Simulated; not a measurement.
**Charge state 0 of H_O in MgO (Fm-3m)**

How does the lattice of MgO (Fm-3m) respond to H_O at charge 0, and which states lie at the filling edge? The model is a cell of 54 host atoms with 1 O taken out and 1 H put in.

Method: plane-wave PAW DFT, r2SCAN; relaxation and single points of a defect supercell.

### Step 1. Set-up

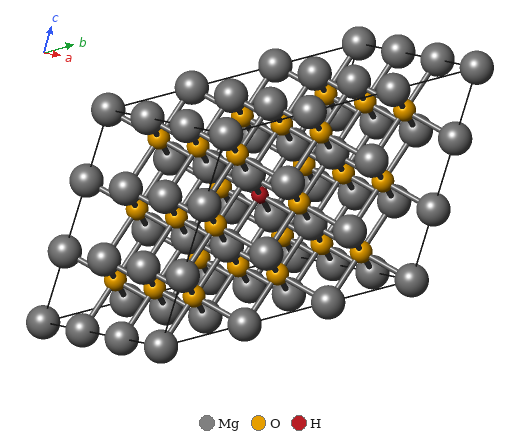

Start, viewed slightly off an axis; magnesium grey, oxygen orange, hydrogen red. Bonds to atoms that aren't drawn are left out. Some periodic images of atoms are drawn too.

The cell holds 54 atoms: 27 Mg, 26 O and 1 H. Its edges and angles: a = 8.919 Å, b = 8.919 Å, c = 8.919 Å, α = 60.0°, β = 60.0°, γ = 60.0°. It derives from MgO (space group Fm-3m). Nearest the centre at fractional (0.500, 0.500, 0.500): H28 at 0.00 Å, Mg51 at 2.10 Å, Mg47 at 2.10 Å, Mg35 at 2.10 Å, Mg45 at 2.10 Å, Mg29 at 2.10 Å, Mg33 at 2.10 Å, O26 at 2.97 Å.

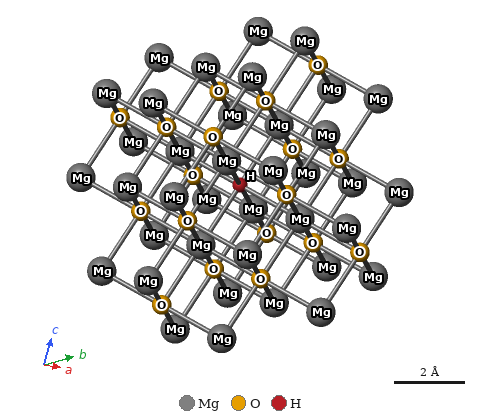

The atoms within 5 Å of the centre.

Coordinates:

```xyz
54
Lattice="0.0000 6.3066 6.3066 6.3066 0.0000 6.3066 6.3066 6.3066 0.0000" Properties=species:S:1:pos:R:3 pbc="T T T"
Mg    0.0000    0.0000    0.0000
O     2.1022    2.1022    2.1022
Mg    2.1022    2.1022    0.0000
O     4.2044    4.2044    2.1022
Mg    4.2044    4.2044    0.0000
O     6.3066    6.3066    2.1022
Mg    2.1022    0.0000    2.1022
O     4.2044    2.1022    4.2044
Mg    4.2044    2.1022    2.1022
O     6.3066    4.2044    4.2044
Mg    6.3066    4.2044    2.1022
O     8.4088    6.3066    4.2044
Mg    4.2044    0.0000    4.2044
O     6.3066    2.1022    6.3066
Mg    6.3066    2.1022    4.2044
O     8.4088    4.2044    6.3066
Mg    8.4088    4.2044    4.2044
O    10.5110    6.3066    6.3066
Mg    0.0000    2.1022    2.1022
O     2.1022    4.2044    4.2044
Mg    2.1022    4.2044    2.1022
O     4.2044    6.3066    4.2044
Mg    4.2044    6.3066    2.1022
O     6.3066    8.4088    4.2044
Mg    2.1022    2.1022    4.2044
O     4.2044    4.2044    6.3066
Mg    4.2044    4.2044    4.2044
H     6.3066    6.3066    6.3066
Mg    6.3066    6.3066    4.2044
O     8.4088    8.4088    6.3066
Mg    4.2044    2.1022    6.3066
O     6.3066    4.2044    8.4088
Mg    6.3066    4.2044    6.3066
O     8.4088    6.3066    8.4088
Mg    8.4088    6.3066    6.3066
O    10.5110    8.4088    8.4088
Mg    0.0000    4.2044    4.2044
O     2.1022    6.3066    6.3066
Mg    2.1022    6.3066    4.2044
O     4.2044    8.4088    6.3066
Mg    4.2044    8.4088    4.2044
O     6.3066   10.5110    6.3066
Mg    2.1022    4.2044    6.3066
O     4.2044    6.3066    8.4088
Mg    4.2044    6.3066    6.3066
O     6.3066    8.4088    8.4088
Mg    6.3066    8.4088    6.3066
O     8.4088   10.5110    8.4088
Mg    4.2044    4.2044    8.4088
O     6.3066    6.3066   10.5110
Mg    6.3066    6.3066    8.4088
O     8.4088    8.4088   10.5110
Mg    8.4088    8.4088    8.4088
O    10.5110   10.5110   10.5110
```

Known beforehand: the electronic dielectric constant, 3.23, and the static one, 10.09, from a response run on this crystal (DFPT, PBEsol) at that run's own cell.

The cell's shortest repeat is 8.9 Å.

The total moment is held at 1 μB.

### Step 2. Relaxation, r2SCAN

Random displacements of about 0.05 Å break the site symmetry at the start, so that the relaxation can reach a distorted minimum if there is one. Forces are taken at one point at (¼, ¼, ¼). The electron count is odd, so at least one spin is unpaired; this run locks the moment at 1 μB.

Contents of q0_M1.relax/input.yaml:

```yaml
crystal:
  lattice:
    - [0.0, 2.10219755, 2.10219755]
    - [2.10219755, 0.0, 2.10219755]
    - [2.10219755, 2.10219755, 0.0]
  atoms:
    - { symbol: Mg, position: [0.0, 0.0, 0.0] }
    - { symbol: O, position: [0.5, 0.5, 0.5] }
  supercell: [3, 3, 3]
  defects: [{ substitution: { at: 27, symbol: H } }]
basis:
  ecutwfc: 500
  xc_grid: 2
hamiltonian:
  xc: r2scan
kpoints:
  mp_grid: { grid: [1, 1, 1], shift: [0.25, 0.25, 0.25] }
magnetization:
  spin_polarized: true
  initial_magnetization: 1
  spin_locking: { lock_magnetization: hard }
scf:
  occupations: { method: fixed }
  max_iter: 60
output:
  forces: true
  charged_corrections: { epsilon: 3.23, static_epsilon: 10.09 }
relax:
  f_tol: 0.02
  max_steps: 80
  random_displacement: { amplitude: 0.05, seed: 9509 }
checkpoint:
  write: "../q0_M1.relax.run"
  compress: false
  write_wavefunctions: true
  write_every: 100000
```

Started as:

```
dft run input.yaml --threads 4 --pin off --max-ram 7536MiB --backend cpu --events-out ev --progress --plain --runs-dir out
```

Numbers of over 12 decimals in the logs are rounded to 6 here.

The log of the run:

```text
[... repeated set-up lines and file paths are left out, and long positions are rounded to six places ...]
Warning: This run holds its total moment fixed (magnetization.spin_locking.lock_magnetization: hard) and mixes its density by anderson or broyden (scf.mixing.algorithm, typed or taken by auto). [...]
Engine: dft, aarch64-unknown-linux-gnu
Pseudopotentials: kind: paw
Pseudopotential: Mg, paw, valence charge 10, recommended cutoff 500 eV (meta_gga), Mg.paw
Pseudopotential: O, paw, valence charge 6, recommended cutoff 500 eV (meta_gga), O.paw
Pseudopotential: H, paw, valence charge 1, recommended cutoff 500 eV (meta_gga), H.paw
Functional definition: r2SCAN
  parameter k0 = 0.174
  parameter k1 = 0.065
  parameter a1 = 4.9479
  exchange = r2scan_x(k0 = k0, k1 = k1, a1 = a1)
  correlation = r2scan_c
Crystal: 54 atoms, lattice volume = 501.666 Å³
Basis set: ecut = 500 eV, 12675 PW (Γ), exchange–correlation on 144×144×144 points (8 copies of the dense FFT grid, shifted against one another)
Bands: 268, of which v1, the nominal top of the filled ones, is band 214 counted from 1 (213 counted from 0)
Symmetry: 1 space group operations
k-points: 1
Non-local potential: Mg, projectors of the file, l = 0: 3, l = 1: 2, l = 2: 1
Non-local potential: O, projectors of the file, l = 0: 2, l = 1: 2, l = 2: 1
Non-local potential: H, projectors of the file, l = 0: 2, l = 1: 1
PAW form: soft (Blöchl's): semilocal exchange-correlation on the pseudo side does not see the compensation charge
PAW frozen core: Mg, regenerated for the run's functional (the file was generated under x = pbe(κ = 0.804, μ = 0.219515), c = pbe(β = 0.066725))
PAW frozen core: O, regenerated for the run's functional (the file was generated under x = pbe(κ = 0.804, μ = 0.219515), c = pbe(β = 0.066725))
PAW one-centre angular grid: Mg, 302 points (default); XC on 224 Gauss nodes
PAW one-centre angular grid: O, 302 points (default); XC on 160 Gauss nodes
PAW one-centre angular grid: H, 302 points (default); XC on 160 Gauss nodes
Initial density: superposition of atomic densities (chi_scale 0.1, normalization cell, long waves kept (reshape's long-wave potential 0.31 eV rms))
Starting moments: Σ|m| = 1 μB on 54 of 54 sites
Initial wavefunctions: pseudopotential atomic-orbital guess
Functional: x = r2scan, c = r2scan; τ floored in thin density (d = 2e-4 eV/Å³)
SCF iter   1: F=—  HF=-66885.501251 eV  |F-HF|=—  |Δ(HF+E_count)|=         —  Δρ=4.16e-2 (↑3.82e-2 ↓4.16e-2)  dr2=1.79e1  dr2_τ=4.71e-1  dr2_m=5.64e-2  M=1.000 μB ∫|m|=1.002 μB  β_m=1.20  ethr=3.10e-3  ⟨swp⟩=4.0  Hψ=1504  notcnv=0  defer=102
preconditioner: auto → Resta (q_TF=auto, 2.656 Å⁻¹)  ε∞=3.0  [insulator: Δε(μ)=0.360 eV  Ē_g=16.923 eV  n_scr=168 (ndim 8)  ℏωp=24.1 eV  f_vac=0.000  ε∞_Penn≈3.0]
spin=Collinear: Resta preconditioning applied to the charge; magnetization (m = ρ↑ − ρ↓) channel mixes plain (no charge-response kernel on spin).
SCF iter   2: F=—  HF=-66890.811212 eV  |F-HF|=—  |Δ(HF+E_count)|=    5.31e0  Δρ=2.83e-2 (↑2.83e-2 ↓2.75e-2)  dr2=9.76e0  dr2_τ=9.23e-2  dr2_m=6.62e-3  M=1.000 μB ∫|m|=1.082 μB  β_m=1.20  ethr=3.10e-3  ⟨swp⟩=2.0  Hψ=738  notcnv=0  defer=102  κ⁻¹=1.0e0(r=1)
SCF iter   3: F=—  HF=-66893.349886 eV  |F-HF|=—  |Δ(HF+E_count)|=    2.54e0  Δρ=9.70e-3 (↑8.43e-3 ↓9.70e-3)  dr2=1.12e0  dr2_τ=6.92e-2  dr2_m=1.72e-2  M=1.000 μB ∫|m|=1.134 μB  β_m=1.20  ethr=2.29e-3  ⟨swp⟩=2.5  Hψ=882  notcnv=0  defer=103  κ⁻¹=1.1e-1(r=2)
SCF iter   4: F=—  HF=-66894.333544 eV  |F-HF|=—  |Δ(HF+E_count)|=   9.84e-1  Δρ=4.38e-3 (↑4.25e-3 ↓4.38e-3)  dr2=2.35e-1  dr2_τ=3.34e-3  dr2_m=6.71e-3  M=1.000 μB ∫|m|=1.082 μB  β_m=1.20  ethr=2.62e-4  ⟨swp⟩=3.5  Hψ=951  notcnv=0  defer=105  κ⁻¹=2.3e-2(r=3)
SCF iter   5: F=—  HF=-66894.354632 eV  |F-HF|=—  |Δ(HF+E_count)|=   2.11e-2  Δρ=3.15e-3 (↑3.15e-3 ↓3.06e-3)  dr2=1.62e-1  dr2_τ=1.95e-3  dr2_m=5.32e-4  M=1.000 μB ∫|m|=1.061 μB  β_m=1.20  ethr=5.50e-5  ⟨swp⟩=3.0  Hψ=602  notcnv=0  defer=105  κ⁻¹=1.9e-3(r=4)
SCF iter   6: F=—  HF=-66894.397208 eV  |F-HF|=—  |Δ(HF+E_count)|=   4.26e-2  Δρ=1.20e-3 (↑1.20e-3 ↓1.04e-3)  dr2=1.29e-2  dr2_τ=3.06e-4  dr2_m=1.75e-3  M=1.000 μB ∫|m|=1.049 μB  β_m=1.20  ethr=3.79e-5  ⟨swp⟩=3.0  Hψ=872  notcnv=0  defer=105  κ⁻¹=7.7e-4(r=5)
SCF iter   7: F=—  HF=-66894.411429 eV  |F-HF|=—  |Δ(HF+E_count)|=   1.42e-2  Δρ=8.56e-4 (↑8.56e-4 ↓5.23e-4)  dr2=1.07e-2  dr2_τ=8.59e-5  dr2_m=4.75e-4  M=1.000 μB ∫|m|=1.056 μB  β_m=1.20  ethr=3.02e-6  ⟨swp⟩=2.0  Hψ=735  notcnv=0  defer=105  κ⁻¹=2.2e-4(r=6)
SCF iter   8: F=—  HF=-66894.413698 eV  |F-HF|=—  |Δ(HF+E_count)|=   2.27e-3  Δρ=3.41e-4 (↑3.41e-4 ↓2.84e-4)  dr2=1.89e-3  dr2_τ=1.97e-5  dr2_m=5.10e-5  M=1.000 μB ∫|m|=1.061 μB  β_m=1.20  ethr=2.52e-6  ⟨swp⟩=3.0  Hψ=600  notcnv=0  defer=105  κ⁻¹=8.4e-5(r=7)
SCF iter   9: F=—  HF=-66894.415245 eV  |F-HF|=—  |Δ(HF+E_count)|=   1.55e-3  Δρ=1.57e-4 (↑1.57e-4 ↓1.52e-4)  dr2=1.98e-4  dr2_τ=6.76e-6  dr2_m=1.44e-6  M=1.000 μB ∫|m|=1.061 μB  β_m=1.20  ethr=4.42e-7  ⟨swp⟩=2.0  Hψ=649  notcnv=0  defer=105  κ⁻¹=1.2e-5(r=8)
SCF iter  10: F=—  HF=-66894.415566 eV  |F-HF|=—  |Δ(HF+E_count)|=   3.21e-4  Δρ=6.80e-5 (↑6.80e-5 ↓6.56e-5)  dr2=3.29e-5  dr2_τ=1.25e-6  dr2_m=5.47e-7  M=1.000 μB ∫|m|=1.061 μB  β_m=1.20  ethr=4.64e-8  ⟨swp⟩=2.0  Hψ=822  notcnv=0  defer=105  κ⁻¹=3.2e-6(r=8)
SCF iter  11: F=—  HF=-66894.415633 eV  |F-HF|=—  |Δ(HF+E_count)|=   6.71e-5  Δρ=2.19e-5 (↑2.19e-5 ↓2.10e-5)  dr2=7.08e-6  dr2_τ=1.08e-7  dr2_m=1.83e-7  M=1.000 μB ∫|m|=1.061 μB  β_m=1.20  ethr=2.34e-9  ⟨swp⟩=4.0  Hψ=1479  notcnv=0  κ⁻¹=2.8e-6(r=8)
SCF iter  12: F=-66894.415638 eV  HF=-66894.415637 eV  |F-HF|=8.81e-7  |Δ(HF+E_count)|=   4.60e-6  Δρ=1.09e-5 (↑1.09e-5 ↓1.08e-5)  dr2=1.99e-6  dr2_τ=2.38e-8  dr2_m=1.27e-8  M=1.000 μB ∫|m|=1.061 μB  ethr=1.66e-9  ⟨swp⟩=3.0  Hψ=1196  notcnv=0
SCF 1 converged in 12 iterations: F = -66894.415638 eV  dr2 = 1.99e-6
  greatest PAW one-centre occupation: 1.000 electrons in one spin orbital (limit 2), on the Mg atom at site 10 (counted from 0), in its partial waves of l = 0
relax step   1: F+E_penalty+E_count = -66894.41563811 eV  Δ(F+E_penalty+E_count) = +0.000e0 eV  max|allowed force component| = 1.361e0 eV/Å  Δτ_max = 0.0000 Å  (12 SCF iters, dr2 threshold 1.00e-5 eV, accepted)
[... the SCF cycles and remarks between the steps are left out from here to the last step ...]
relax step   2: F+E_penalty+E_count = -66895.27233686 eV  Δ(F+E_penalty+E_count) = -8.567e-1 eV  max|allowed force component| = 5.720e-1 eV/Å  Δτ_max = 0.0914 Å  (9 SCF iters, dr2 threshold 1.00e-4 eV, accepted)
[...]
relax step   6: F+E_penalty+E_count = -66895.74768899 eV  Δ(F+E_penalty+E_count) = -9.785e-3 eV  max|allowed force component| = 1.219e-1 eV/Å  Δτ_max = 0.1034 Å  (7 SCF iters, dr2 threshold 2.04e-5 eV, accepted)
relax step   7: F+E_penalty+E_count = -66895.75820865 eV  Δ(F+E_penalty+E_count) = -1.052e-2 eV  max|allowed force component| = 2.787e-2 eV/Å  Δτ_max = 0.0282 Å  (7 SCF iters, dr2 threshold 3.31e-6 eV, accepted)
relax step   8: F+E_penalty+E_count = -66895.75844093 eV  Δ(F+E_penalty+E_count) = -2.323e-4 eV  max|allowed force component| = 2.586e-2 eV/Å  Δτ_max = 0.0055 Å  (8 SCF iters, accepted)
SCF iter   1: F=—  HF=-66895.757874 eV  |F-HF|=—  |Δ(HF+E_count)|=         —  Δρ=1.11e-4 (↑1.11e-4 ↓1.09e-4)  dr2=1.49e-4  dr2_τ=1.57e-4  dr2_m=2.36e-6  M=1.000 μB ∫|m|=1.073 μB  β_m=1.20  ethr=3.34e-7  ⟨swp⟩=5.0  Hψ=1058  notcnv=0  defer=105
SCF iter   2: F=—  HF=-66895.757934 eV  |F-HF|=—  |Δ(HF+E_count)|=   5.98e-5  Δρ=8.04e-5 (↑8.04e-5 ↓7.85e-5)  dr2=8.14e-5  dr2_τ=1.10e-6  dr2_m=1.19e-7  M=1.000 μB ∫|m|=1.073 μB  β_m=1.20  ethr=3.49e-8  ⟨swp⟩=2.0  Hψ=980  notcnv=0  defer=105  κ⁻¹=1.0e0(r=1)
SCF iter   3: F=—  HF=-66895.758502 eV  |F-HF|=—  |Δ(HF+E_count)|=   5.68e-4  Δρ=3.83e-5 (↑3.61e-5 ↓3.83e-5)  dr2=1.78e-5  dr2_τ=2.56e-7  dr2_m=5.97e-8  M=1.000 μB ∫|m|=1.073 μB  β_m=1.20  ethr=1.91e-8  ⟨swp⟩=2.0  Hψ=842  notcnv=0  defer=101  κ⁻¹=1.4e-1(r=2)
SCF iter   4: F=—  HF=-66895.758506 eV  |F-HF|=—  |Δ(HF+E_count)|=   4.42e-6  Δρ=1.04e-5 (↑8.50e-6 ↓1.04e-5)  dr2=1.55e-6  dr2_τ=1.34e-8  dr2_m=2.64e-8  M=1.000 μB ∫|m|=1.073 μB  β_m=1.20  ethr=4.16e-9  ⟨swp⟩=2.0  Hψ=848  notcnv=0  defer=101  κ⁻¹=4.9e-3(r=3)
SCF iter   5: F=—  HF=-66895.758507 eV  |F-HF|=—  |Δ(HF+E_count)|=   8.09e-7  Δρ=4.71e-6 (↑4.71e-6 ↓3.94e-6)  dr2=3.04e-7  dr2_τ=2.08e-9  dr2_m=7.01e-9  M=1.000 μB ∫|m|=1.073 μB  β_m=1.20  ethr=3.62e-10  ⟨swp⟩=2.5  Hψ=840  notcnv=0  defer=101  κ⁻¹=1.1e-3(r=4)
SCF iter   6: F=—  HF=-66895.758507 eV  |F-HF|=—  |Δ(HF+E_count)|=   1.14e-7  Δρ=2.50e-6 (↑2.04e-6 ↓2.50e-6)  dr2=7.30e-8  dr2_τ=6.64e-10  dr2_m=1.96e-9  M=1.000 μB ∫|m|=1.073 μB  β_m=1.20  ethr=2.34e-11  ⟨swp⟩=4.0  Hψ=1465  notcnv=0  κ⁻¹=3.4e-4(r=5)
SCF iter   7: F=-66895.758507 eV  HF=-66895.758507 eV  |F-HF|=4.02e-9  |Δ(HF+E_count)|=   3.15e-8  Δρ=1.04e-6 (↑1.04e-6 ↓8.73e-7)  dr2=1.01e-8  dr2_τ=1.76e-10  dr2_m=1.89e-10  M=1.000 μB ∫|m|=1.073 μB  ethr=1.71e-11  ⟨swp⟩=3.5  Hψ=1377  notcnv=0
SCF 9 converged in 7 iterations: F = -66895.758507 eV  dr2 = 1.01e-8
relax step   9: F+E_penalty+E_count = -66895.75850729 eV  Δ(F+E_penalty+E_count) = -6.636e-5 eV  max|allowed force component| = 8.961e-3 eV/Å  Δτ_max = 0.0034 Å  (7 SCF iters, accepted)
NSCF: frozen V_eff on 1 k-points
the band table was solved once a step of the walk had ended and its energy, with any forces and stress, was formed, with the checks that follow a solve (2196 applications of the Hamiltonian). They found nothing against the state; [...]
iter 1 solved again at ethr=2.34e-12 eV; its pass at ethr=3.10e-3 eV (dr2=1.00e-8 eV) is discarded
SCF iter   1: F=—  HF=-66895.758507 eV  |F-HF|=—  |Δ(HF+E_count)|=         —  Δρ=1.04e-6 (↑1.04e-6 ↓8.73e-7)  dr2=1.01e-8  dr2_τ=1.76e-10  dr2_m=1.89e-10  M=1.000 μB ∫|m|=1.073 μB  β_m=1.20  ethr=2.34e-12  ⟨swp⟩=2.0  Hψ=1581  notcnv=0
SCF iter   2: F=-66895.758507 eV  HF=-66895.758507 eV  |F-HF|=2.23e-9  |Δ(HF+E_count)|=   3.17e-9  Δρ=7.00e-7 (↑6.73e-7 ↓7.00e-7)  dr2=5.81e-9  dr2_τ=9.04e-11  dr2_m=1.28e-11  M=1.000 μB ∫|m|=1.073 μB  ethr=2.34e-12  ⟨swp⟩=2.5  Hψ=966  notcnv=0
SCF 10 converged in 2 iterations: F = -66895.758507 eV  dr2 = 5.81e-9
NSCF: frozen V_eff on 1 k-points
the band table was solved once a step of the walk had ended and its energy, with any forces and stress, was formed, with the checks that follow a solve (1557 applications of the Hamiltonian). They found nothing against the state; [...]
SCF converged after 2 iterations
Stability not checked: this state was not tested for a lower state beside it, because the mixer in use, unlike msr1, does not test its closes by its own steps (another_mixer; see scf.mixing.algorithm and scf.lower_state_search)
Magnetization: 1.0000 μB (214.0000 up, 213.0000 down)
Absolute magnetization: 1.0728 μB (∫|ρ↑−ρ↓|, with the PAW one-centre terms)
Spin contamination: 0.0049 ħ² per cell (⟨S²⟩ above its minimum at these occupations)
Per-site moments (μB) at R_I (Å): [(0.000497262, 0.863882), (0.00101372, 0.865779), (0.000573648, 0.862587), [... 51 left out ...]
Free energy (F): -66895.758507 eV
Harris-Foulkes:  -66895.758507 eV  (|F-HF|=2.23e-9)
Internal energy: -66895.758507 eV  (E = F + TS)
E sigma→0 (E₀):  -66895.758507 eV
Fermi energy:    12.730947 (↑ 12.730947, ↓ 7.591402) eV
--- Per-component energies (eV) ---
  E_band       = -8445.255351
  E_kinetic    = 6775.277720
  E_local      = -43535.275666  (includes V_loc(G=0)·N_el)
  E_nonlocal   = 3804.359697
  E_hartree    = 15149.794108
  E_xc         = -2724.803012
  E_vxc        = -3932.022102  (∫ρ·V_xc dr)
  E_paw        = -12152.513864  (= ΣΔE_a)
  E_vpaw       = -2111.041735  (= ΣTr[D̂ρ^β])
  E_aug_tail   = 0.026401  (compensation charges beyond the density's cutoff)
  E_vtau       = 253.832254  (kinetic-family band-sum trace: ∫τ·v_τ [+ j·A + Jᵃ·Aᵃ] dr)
  E_ewald      = -34211.085806
  E_core_change = -1.538084  (= ΣΔE_core)
  E_smearing   = -0.000000  (= −TS)
  E_closure    = -0.000000  (closes the sum)
  Σ components = -66895.758507   (vs F -66895.758507, Δ=0.00e0)
--- Forces (eV/Å), atoms counted from 1 ---
  atom   1  Mg    -0.00196037    -0.00137957    -0.00074210
  atom   2  O     -0.00132472     0.00024645    -0.00059113
  [... 9 atoms left out ...]
  atom  12  O     -0.00475355     0.00180671     0.00457480
  [... 15 atoms left out ...]
  atom  28  H      0.00184665    -0.00065571     0.00422287
  atom  29  Mg    -0.00380164    -0.00158768     0.00370803
  atom  30  O      0.00098466     0.00239579    -0.00452110
  [... 1 atom left out ...]
  atom  32  O     -0.00368900     0.00444060    -0.00345225
  atom  33  Mg    -0.00169329     0.00371893    -0.00417611
  [... 1 atom left out ...]
  atom  35  Mg    -0.00088730     0.00429585     0.00829403
  [... 9 atoms left out ...]
  atom  45  Mg     0.00268055     0.00091372    -0.00368462
  [... 1 atom left out ...]
  atom  47  Mg     0.00271619    -0.00040777     0.00621666
  [... 3 atoms left out ...]
  atom  51  Mg     0.00797894     0.00751612    -0.00010263
  [... 3 atoms left out ...]
  max |Σ_I F_I| component: 2.66e-2 eV/Å
--- Band table (eV) ---
  k-point 0 ↑: bands = ["-67.3128", "-67.3108", "-67.3107", "-67.3104", [... 260 left out ...] "21.3313", "21.3625", "21.3626", "21.4492"]
  k-point 0 ↓: bands = ["-67.3121", "-67.3103", "-67.3100", "-67.3098", [... 260 left out ...] "21.3897", "21.3898", "21.3995", "21.4808"]
--- Relaxed structure (9 steps of the walk, 9 accepted, 0 SCFs on fresh bases) ---
  F+E_penalty+E_count = -66895.75850729 eV   max|allowed force component| = 8.961e-3 eV/Å
  atoms:
    - { symbol: Mg, position: [-0.001434, 0.000241, 0.000405] }
    - { symbol: O, position: [0.164820, 0.166519, 0.166617] }
    [... 9 atoms left out ...]
    - { symbol: O, position: [0.167922, 0.500297, 0.830973] }
    [... 15 atoms left out ...]
    - { symbol: H, position: [0.525552, 0.527152, 0.527601] }
    - { symbol: Mg, position: [0.328165, 0.329875, 0.665292] }
    - { symbol: O, position: [0.498291, 0.499997, 0.837525] }
    [... 1 atom left out ...]
    - { symbol: O, position: [0.498597, 0.830887, 0.169742] }
    - { symbol: Mg, position: [0.328175, 0.665206, 0.329953] }
    [... 1 atom left out ...]
    - { symbol: Mg, position: [0.330808, 0.671646, 0.671821] }
    [... 9 atoms left out ...]
    - { symbol: Mg, position: [0.663457, 0.329910, 0.329981] }
    [... 1 atom left out ...]
    - { symbol: Mg, position: [0.669943, 0.332512, 0.671847] }
    [... 3 atoms left out ...]
    - { symbol: Mg, position: [0.669903, 0.671633, 0.332687] }
    [... 3 atoms left out ...]
```

Wall time 4.2 min (4 threads of Arm Neoverse V1, shared host); peak memory 2.4 GiB.

(Continued in part 2 of 2.)

[Logs are printed without paths, hosts, clocks, repeated set-up lines and the standing remarks that a program may print on its own settings, such as how far it seeks lower states.]

[Hosts, paths, dates, database ids (printed as entryN), source tags and the programs' standing remarks are cut or masked in the printed files.]

[A defect's name tells the site on which it was built; relaxed atoms can leave that site.]

[For some hosts the program warned that the k-mesh of the response run may be too coarse for force constants and the static dielectric constant; such warnings are not shown here.]
